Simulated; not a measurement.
# H interstitial in AlAs: how the atoms around it move

An H interstitial in AlAs, a crystal with space group F4̄3m: neutral, in a supercell of 55 atoms whose total spin moment was set to 1 μB. The atoms were relaxed with PBE.

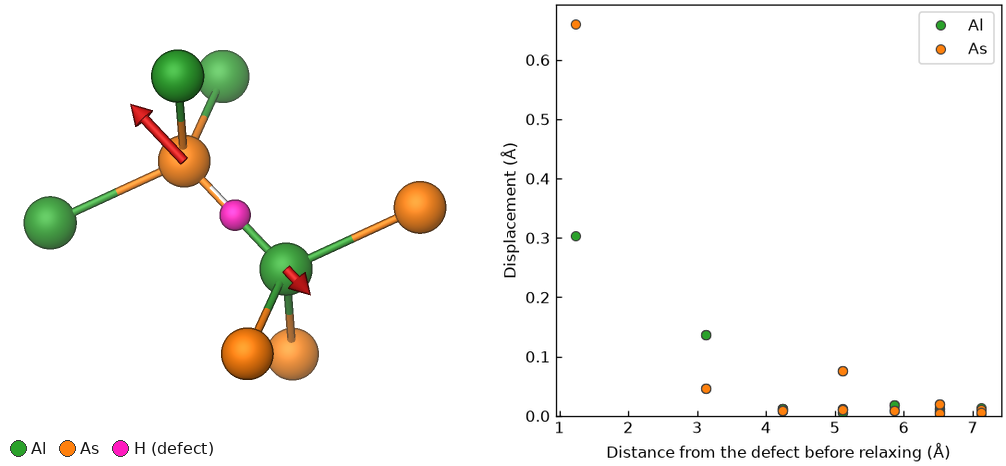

Left: the surroundings of the defect before relaxing, with arrows 2 times as long as the displacements. Right: how far each other atom moves.

The nearest neighbours of the H atom are one Al and one As. Their distance from it grows from 1.24 to 1.72 Å on average. They don't all do so alike: afterwards they lie between 1.69 and 1.75 Å away. H itself leaves the site's centre by 0.15 Å. The largest displacement of another atom is 0.66 Å; beyond 6.1 Å, half the shortest distance between a defect and its periodic image, no atom moves by more than 0.03 Å.

Run time: 2.5 min on 4 threads of Arm Neoverse V2, shared host (relaxation of atoms, PBE, spin-polarised, Al27As27H, 55 atoms, k-mesh 1×1×1, cutoff 420 eV).
